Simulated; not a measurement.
# Run report: Ru₆Si, geometry relaxation (part 1 of 2)

Ru₆Si (slab, 7 atoms in the cell), computed with DFT PBE, scalar-relativistic, plane waves, PAW, PAW set soft_1, no spin polarisation.

The structure derives from an entry of the Crystallography Open Database. The input holds or restrains some coordinates. Forces given for the steps count only the free coordinates. Figures and captions count atoms from 1; the log counts them from 0 in places.

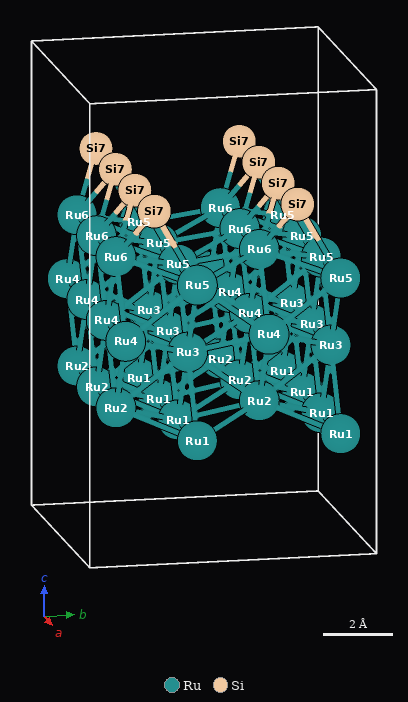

Figure 1. The starting structure (ball-and-stick view of the 3 × 2 repeat of the cell, with the vacuum cut short, seen slightly off an axis; atoms are numbered from 1 in the order of the input). An atom can appear more than once, as a periodic image.

### Input
```yaml
crystal:
  lattice:
    - [2.7197977462, 0.0, 0.0]
    - [0.0, 4.296659764, 0.0]
    - [0.0, 0.0, 20.8383397414]
  atoms:
    - { symbol: Ru, position: [0.0, 0.75, 0.191953872] }
    - { symbol: Ru, position: [0.5, 0.25, 0.2296314409] }
    - { symbol: Ru, position: [0.5, 0.75, 0.3049865786] }
    - { symbol: Ru, position: [0.0, 0.25, 0.3407382302] }
    - { symbol: Ru, position: [0.0, 0.75, 0.4168575075] }
    - { symbol: Ru, position: [0.5, 0.25, 0.4481326179] }
    - { symbol: Si, position: [1.0, 0.45, 0.5268154055] }
basis:
  ecutwfc: 420
kpoints:
  mp_grid: { grid: [10, 6, 1] }
hamiltonian:
  xc: pbe
  pseudopotentials: { kind: paw, paw: { folder: soft_1 } }
scf:
  occupations: { method: gaussian, width: 0.1 }
output:
  forces: true
  eigenvalues: true
relax:
  adjacent_minimum: "off"
  f_tol: 0.025
  max_steps: 16
  constraints: [{ sites: [0, 1, 2, 3, 4, 5] }, { sites: [6], fix: xy }]
efield:
  axis: 3
  dipole_correction: true
  ramp_width: 0.04
```

Run on 4 threads of Intel Xeon @ 2.50GHz (Skylake/Cascade Lake), 32 GiB of memory available, shared host.

Command:
```bash
dft run input.yaml --threads 4 --pin off --max-ram 12288MiB --backend cpu --events-out ev --progress --plain --runs-dir out
```

### The program's output
```
Engine: dft, x86_64-unknown-linux-gnu
Pseudopotentials: kind: paw
Pseudopotential: Ru, paw, valence charge 16, recommended cutoff 420 eV (normal), [file]
Pseudopotential: Si, paw, valence charge 4, recommended cutoff 420 eV (normal), [file]
Functional definition: PBE
  parameter kappa = 0.804
  parameter beta = 0.06672455060314922
  exchange = pbe_x(kappa = kappa, mu = beta*pi^2/3)
  correlation = pbe_c(beta = beta)
Crystal: 7 atoms, lattice volume = 243.518 Å³
Basis set: ecut = 420 eV, 4775 PW (Γ), exchange–correlation on 40×60×288 points (8 copies of the dense FFT grid, shifted against one another)
Bands: 60, of which v1, the nominal top of the filled ones, is band 50 counted from 1 (49 counted from 0)
Symmetry: 2 space group operations
Space group: Pm (ITA 6), of the structure as read, at distance tolerance 6.2e-5 Å
k-points: 24 of 60 (time reversal used)
Non-local potential: Ru, projectors of the file, l = 0: 3, l = 1: 2, l = 2: 2, l = 3: 1
Non-local potential: Si, projectors of the file, l = 0: 2, l = 1: 2, l = 2: 1
PAW form: soft (Blöchl's): semilocal exchange-correlation on the pseudo side does not see the compensation charge
PAW one-centre angular grid: Ru, 590 points (default); XC on 64 Gauss nodes
PAW one-centre angular grid: Si, 110 points (default); XC on 64 Gauss nodes
Initial density: superposition of atomic densities (neutral atoms: chi_scale 0, normalization atom)
Initial wavefunctions: pseudopotential atomic-orbital guess
Functional: x = pbe(κ = 0.804, μ = 0.2195149727645171), c = pbe(β = 0.06672455060314922)
SCF iter   1: F=—  HF=-35908.544761 eV  |F-HF|=—  |Δ(HF+E_count)|=         —  Δρ=7.11e-2  dr2=3.22e1  ethr=3.10e-3  p=-0.000 e·Å  D=-8.96e-7 V/Å  ΔV_dip=0.00 eV  dr2_dipole=8.33e0  V_vac-E_F(+/−)=5.99/5.99 eV  ⟨swp⟩=9.5  Hψ=6549  notcnv=0
efield: sawtooth ramp at fractional position 0.8394 (placed from the atoms, in the widest stretch of the axis that holds none; the zero of the levels goes with the place), width 0.0400; the density the first Hamiltonian is built on has a dipole p = -0.000 e·Å; the dipole correction subtracts the counter field D = -8.96e-7 V/Å, which shifts the + side's vacuum level by +0.00 eV against the − side's; the planar-averaged density in the ramp window peaks in size at 1.9e-6 e/Å³
preconditioner: auto → LDOS  [metal: Δε(μ)=0.013 eV  Ē_g=4.941 eV  σ=0.100 eV  W_gap=0.07  n_scr=46 (ndim 8)  ℏωp=17.2 eV  f_vac=0.518  D(μ)=6.82/eV (n_scr^D=36)  β→1.0]
SCF iter   2: F=—  HF=-35908.736243 eV  |F-HF|=—  |Δ(HF+E_count)|=   1.91e-1  Δρ=7.40e-2  dr2=2.91e1  ethr=3.10e-3  p=-0.000 e·Å  D=-6.67e-6 V/Å  ΔV_dip=0.00 eV  dr2_dipole=5.22e0  V_vac-E_F(+/−)=4.73/4.73 eV  ⟨swp⟩=4.0  Hψ=3950  notcnv=0  defer=45
SCF iter   3: F=—  HF=-35904.459676 eV  |F-HF|=—  |Δ(HF+E_count)|=    4.28e0  Δρ=7.23e-3  dr2=3.60e-1  ethr=3.10e-3  p=-0.000 e·Å  D=-1.53e-4 V/Å  ΔV_dip=0.00 eV  dr2_dipole=1.66e-1  V_vac-E_F(+/−)=5.08/5.08 eV  ⟨swp⟩=3.0  Hψ=3361  notcnv=0  defer=47
SCF iter   4: F=—  HF=-35904.432589 eV  |F-HF|=—  |Δ(HF+E_count)|=   2.71e-2  Δρ=2.85e-3  dr2=3.25e-2  ethr=3.60e-4  p=-0.013 e·Å  D=-9.29e-3 V/Å  ΔV_dip=0.19 eV  dr2_dipole=3.98e-4  V_vac-E_F(+/−)=5.12/4.93 eV  ⟨swp⟩=2.3  Hψ=2526  notcnv=0  defer=45
SCF iter   5: F=—  HF=-35904.427324 eV  |F-HF|=—  |Δ(HF+E_count)|=   5.27e-3  Δρ=1.13e-3  dr2=1.22e-2  ethr=3.25e-5  p=-0.011 e·Å  D=-8.26e-3 V/Å  ΔV_dip=0.17 eV  dr2_dipole=3.11e-3  V_vac-E_F(+/−)=5.05/4.88 eV  ⟨swp⟩=2.5  Hψ=2307  notcnv=0  defer=45
SCF iter   6: F=—  HF=-35904.427249 eV  |F-HF|=—  |Δ(HF+E_count)|=   7.51e-5  Δρ=5.47e-4  dr2=1.74e-3  ethr=1.22e-5  p=-0.011 e·Å  D=-8.09e-3 V/Å  ΔV_dip=0.17 eV  dr2_dipole=3.05e-4  V_vac-E_F(+/−)=5.02/4.86 eV  ⟨swp⟩=1.8  Hψ=1783  notcnv=0  defer=45
SCF iter   7: F=—  HF=-35904.427387 eV  |F-HF|=—  |Δ(HF+E_count)|=   1.38e-4  Δρ=1.38e-4  dr2=1.08e-4  ethr=1.74e-6  p=-0.012 e·Å  D=-8.56e-3 V/Å  ΔV_dip=0.18 eV  dr2_dipole=2.18e-5  V_vac-E_F(+/−)=5.01/4.83 eV  ⟨swp⟩=2.1  Hψ=2034  notcnv=0  defer=45
SCF iter   8: F=—  HF=-35904.427393 eV  |F-HF|=—  |Δ(HF+E_count)|=   6.31e-6  Δρ=5.37e-5  dr2=1.99e-5  ethr=1.08e-7  p=-0.012 e·Å  D=-8.94e-3 V/Å  ΔV_dip=0.19 eV  dr2_dipole=5.90e-6  V_vac-E_F(+/−)=5.00/4.81 eV  ⟨swp⟩=2.8  Hψ=2440  notcnv=0  defer=45
SCF iter   9: F=-35904.427396 eV  HF=-35904.427398 eV  |F-HF|=1.86e-6  |Δ(HF+E_count)|=   5.24e-6  Δρ=2.83e-5  dr2=4.18e-6  ethr=1.56e-8  p=-0.013 e·Å  D=-9.39e-3 V/Å  ΔV_dip=0.20 eV  dr2_dipole=1.94e-7  V_vac-E_F(+/−)=5.00/4.81 eV  ⟨swp⟩=13.9  Hψ=6630  notcnv=0
SCF 1 converged in 9 iterations: F = -35904.427396 eV  dr2 = 4.18e-6
  greatest PAW one-centre occupation: 1.000 electrons in one spin orbital (limit 2), on the Ru atom at site 5 (counted from 0), in its partial waves of l = 0
relax step   1: F+E_penalty+E_count = -35904.42739619 eV  Δ(F+E_penalty+E_count) = +0.000e0 eV  max|allowed force component| = 1.258e0 eV/Å  Δτ_max = 0.0000 Å  (9 SCF iters, dr2 threshold 1.56e-5 eV, accepted)
Initial density: handed on by an earlier stage of this run
Initial wavefunctions: those handed on with the density
iter 1 solved again at ethr=2.19e-4 eV; its pass at ethr=3.10e-3 eV (dr2=2.19e-1 eV) is discarded
SCF iter   1: F=—  HF=-35904.499328 eV  |F-HF|=—  |Δ(HF+E_count)|=         —  Δρ=3.48e-3  dr2=2.07e-1  ethr=2.19e-4  p=-0.013 e·Å  D=-9.39e-3 V/Å  ΔV_dip=0.20 eV  dr2_dipole=4.99e-2  V_vac-E_F(+/−)=4.99/4.79 eV  ⟨swp⟩=1.2  Hψ=3894  notcnv=0  defer=43
efield: sawtooth ramp at fractional position 0.8394 (handed on by an earlier solve), width 0.0400; the density the first Hamiltonian is built on has a dipole p = -0.013 e·Å; the dipole correction subtracts the counter field D = -9.39e-3 V/Å, which shifts the + side's vacuum level by +0.20 eV against the − side's; the planar-averaged density in the ramp window peaks in size at 2.9e-6 e/Å³
preconditioner: auto → LDOS  [metal: Δε(μ)=0.025 eV  Ē_g=4.473 eV  σ=0.100 eV  W_gap=0.14  n_scr=46 (ndim 8)  ℏωp=17.2 eV  f_vac=0.522  D(μ)=7.82/eV (n_scr^D=50)  β→1.0]
SCF iter   2: F=—  HF=-35904.495331 eV  |F-HF|=—  |Δ(HF+E_count)|=   4.00e-3  Δρ=2.09e-3  dr2=3.37e-2  ethr=2.07e-4  p=-0.019 e·Å  D=-1.38e-2 V/Å  ΔV_dip=0.29 eV  dr2_dipole=6.16e-4  V_vac-E_F(+/−)=5.08/4.79 eV  ⟨swp⟩=2.0  Hψ=2128  notcnv=0  defer=43
SCF iter   3: F=—  HF=-35904.490966 eV  |F-HF|=—  |Δ(HF+E_count)|=   4.36e-3  Δρ=4.30e-4  dr2=1.11e-3  ethr=3.37e-5  p=-0.014 e·Å  D=-1.07e-2 V/Å  ΔV_dip=0.22 eV  dr2_dipole=2.30e-5  V_vac-E_F(+/−)=5.02/4.79 eV  ⟨swp⟩=2.2  Hψ=2078  notcnv=0  defer=44
SCF iter   4: F=—  HF=-35904.490750 eV  |F-HF|=—  |Δ(HF+E_count)|=   2.16e-4  Δρ=1.41e-4  dr2=1.83e-4  ethr=1.11e-6  p=-0.014 e·Å  D=-1.07e-2 V/Å  ΔV_dip=0.22 eV  dr2_dipole=1.86e-5  V_vac-E_F(+/−)=5.02/4.79 eV  ⟨swp⟩=3.0  Hψ=2723  notcnv=0  defer=42
SCF iter   5: F=-35904.490758 eV  HF=-35904.490758 eV  |F-HF|=3.00e-7  |Δ(HF+E_count)|=   7.82e-6  Δρ=4.70e-5  dr2=1.18e-5  ethr=9.88e-8  p=-0.014 e·Å  D=-1.08e-2 V/Å  ΔV_dip=0.22 eV  dr2_dipole=1.20e-6  V_vac-E_F(+/−)=5.01/4.79 eV  ⟨swp⟩=11.5  Hψ=6917  notcnv=0
SCF 2 converged in 5 iterations: F = -35904.490758 eV  dr2 = 1.18e-5
relax step   2: F+E_penalty+E_count = -35904.49075788 eV  Δ(F+E_penalty+E_count) = -6.336e-2 eV  max|allowed force component| = 5.118e-1 eV/Å  Δτ_max = 0.0724 Å  (5 SCF iters, dr2 threshold 9.88e-5 eV, accepted)
SCF iter   1: F=—  HF=-35904.508488 eV  |F-HF|=—  |Δ(HF+E_count)|=         —  Δρ=2.43e-3  dr2=1.10e-1  ethr=1.17e-3  p=-0.014 e·Å  D=-1.08e-2 V/Å  ΔV_dip=0.22 eV  dr2_dipole=3.13e-2  V_vac-E_F(+/−)=5.01/4.78 eV  ⟨swp⟩=2.7  Hψ=2272  notcnv=0  defer=41
efield: sawtooth ramp at fractional position 0.8394 (handed on by an earlier solve), width 0.0400; the density the first Hamiltonian is built on has a dipole p = -0.014 e·Å; the dipole correction subtracts the counter field D = -1.08e-2 V/Å, which shifts the + side's vacuum level by +0.22 eV against the − side's; the planar-averaged density in the ramp window peaks in size at 3.0e-6 e/Å³
preconditioner: auto → LDOS  [metal: Δε(μ)=0.005 eV  Ē_g=4.450 eV  σ=0.100 eV  W_gap=0.03  n_scr=46 (ndim 8)  ℏωp=17.2 eV  f_vac=0.520  D(μ)=7.79/eV (n_scr^D=50)  β→1.0]
SCF iter   2: F=—  HF=-35904.507229 eV  |F-HF|=—  |Δ(HF+E_count)|=   1.26e-3  Δρ=1.34e-3  dr2=1.55e-2  ethr=1.10e-4  p=-0.017 e·Å  D=-1.24e-2 V/Å  ΔV_dip=0.26 eV  dr2_dipole=9.79e-4  V_vac-E_F(+/−)=5.04/4.78 eV  ⟨swp⟩=2.0  Hψ=2060  notcnv=0  defer=41
SCF iter   3: F=—  HF=-35904.505402 eV  |F-HF|=—  |Δ(HF+E_count)|=   1.83e-3  Δρ=3.71e-4  dr2=9.10e-4  ethr=1.55e-5  p=-0.014 e·Å  D=-1.08e-2 V/Å  ΔV_dip=0.22 eV  dr2_dipole=1.04e-5  V_vac-E_F(+/−)=5.01/4.78 eV  ⟨swp⟩=2.1  Hψ=2025  notcnv=0  defer=41
SCF iter   4: F=—  HF=-35904.505198 eV  |F-HF|=—  |Δ(HF+E_count)|=   2.04e-4  Δρ=9.12e-5  dr2=6.64e-5  ethr=9.10e-7  p=-0.015 e·Å  D=-1.09e-2 V/Å  ΔV_dip=0.23 eV  dr2_dipole=5.62e-6  V_vac-E_F(+/−)=5.01/4.78 eV  ⟨swp⟩=3.0  Hψ=2523  notcnv=0  defer=41
SCF iter   5: F=-35904.505207 eV  HF=-35904.505205 eV  |F-HF|=2.31e-6  |Δ(HF+E_count)|=   6.70e-6  Δρ=3.05e-5  dr2=3.86e-6  ethr=1.64e-8  p=-0.015 e·Å  D=-1.09e-2 V/Å  ΔV_dip=0.23 eV  dr2_dipole=1.71e-7  V_vac-E_F(+/−)=5.01/4.78 eV  ⟨swp⟩=12.3  Hψ=6796  notcnv=0
SCF 3 converged in 5 iterations: F = -35904.505207 eV  dr2 = 3.86e-6
relax step   3: F+E_penalty+E_count = -35904.50520690 eV  Δ(F+E_penalty+E_count) = -1.445e-2 eV  max|allowed force component| = 2.810e-2 eV/Å  Δτ_max = 0.0545 Å  (5 SCF iters, dr2 threshold 1.64e-5 eV, accepted)
SCF iter   1: F=—  HF=-35904.505317 eV  |F-HF|=—  |Δ(HF+E_count)|=         —  Δρ=1.53e-4  dr2=4.13e-4  ethr=4.32e-6  p=-0.015 e·Å  D=-1.09e-2 V/Å  ΔV_dip=0.23 eV  dr2_dipole=1.22e-4  V_vac-E_F(+/−)=5.01/4.78 eV  ⟨swp⟩=1.7  Hψ=1922  notcnv=0
efield: sawtooth ramp at fractional position 0.8394 (handed on by an earlier solve), width 0.0400; the density the first Hamiltonian is built on has a dipole p = -0.015 e·Å; the dipole correction subtracts the counter field D = -1.09e-2 V/Å, which shifts the + side's vacuum level by +0.23 eV against the − side's; the planar-averaged density in the ramp window peaks in size at 3.0e-6 e/Å³
preconditioner: auto → LDOS  [metal: Δε(μ)=0.003 eV  Ē_g=4.449 eV  σ=0.100 eV  W_gap=0.02  n_scr=46 (ndim 8)  ℏωp=17.2 eV  f_vac=0.520  D(μ)=7.71/eV (n_scr^D=50)  β→1.0]
SCF iter   2: F=—  HF=-35904.505305 eV  |F-HF|=—  |Δ(HF+E_count)|=   1.19e-5  Δρ=7.20e-5  dr2=4.05e-5  ethr=4.13e-7  p=-0.015 e·Å  D=-1.10e-2 V/Å  ΔV_dip=0.23 eV  dr2_dipole=2.32e-6  V_vac-E_F(+/−)=5.01/4.78 eV  ⟨swp⟩=1.9  Hψ=1917  notcnv=0
SCF iter   3: F=—  HF=-35904.505260 eV  |F-HF|=—  |Δ(HF+E_count)|=   4.49e-5  Δρ=3.24e-5  dr2=7.96e-6  ethr=4.05e-8  p=-0.015 e·Å  D=-1.09e-2 V/Å  ΔV_dip=0.23 eV  dr2_dipole=2.94e-7  V_vac-E_F(+/−)=5.01/4.78 eV  ⟨swp⟩=2.9  Hψ=2527  notcnv=0
SCF iter   4: F=—  HF=-35904.505258 eV  |F-HF|=—  |Δ(HF+E_count)|=   1.48e-6  Δρ=7.18e-6  dr2=4.38e-7  ethr=7.96e-9  p=-0.015 e·Å  D=-1.10e-2 V/Å  ΔV_dip=0.23 eV  dr2_dipole=3.07e-8  V_vac-E_F(+/−)=5.01/4.78 eV  ⟨swp⟩=2.4  Hψ=2151  notcnv=0
SCF iter   5: F=-35904.505259 eV  HF=-35904.505259 eV  |F-HF|=5.74e-8  |Δ(HF+E_count)|=   1.18e-7  Δρ=2.18e-6  dr2=1.97e-8  ethr=1.00e-10  p=-0.015 e·Å  D=-1.10e-2 V/Å  ΔV_dip=0.23 eV  dr2_dipole=6.30e-11  V_vac-E_F(+/−)=5.01/4.78 eV  ⟨swp⟩=9.9  Hψ=6333  notcnv=0
SCF 4 converged in 5 iterations: F = -35904.505259 eV  dr2 = 1.97e-8
relax step   4: F+E_penalty+E_count = -35904.50525859 eV  Δ(F+E_penalty+E_count) = -5.170e-5 eV  max|allowed force component| = 2.376e-4 eV/Å  Δτ_max = 0.0034 Å  (5 SCF iters, accepted)
```

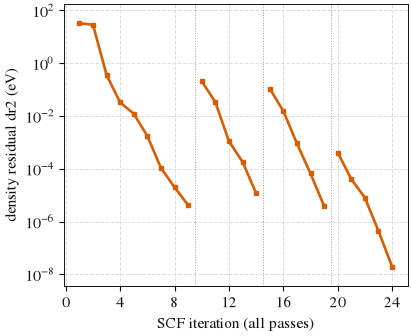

Figure 2. Convergence of the self-consistent field: density residual dr2 against the SCF iteration. The dotted lines part the SCF passes of the relaxation: geometry steps, rejected trials and re-solves on a re-selected basis. The passes take 9, 5, 5 and 5 iterations.
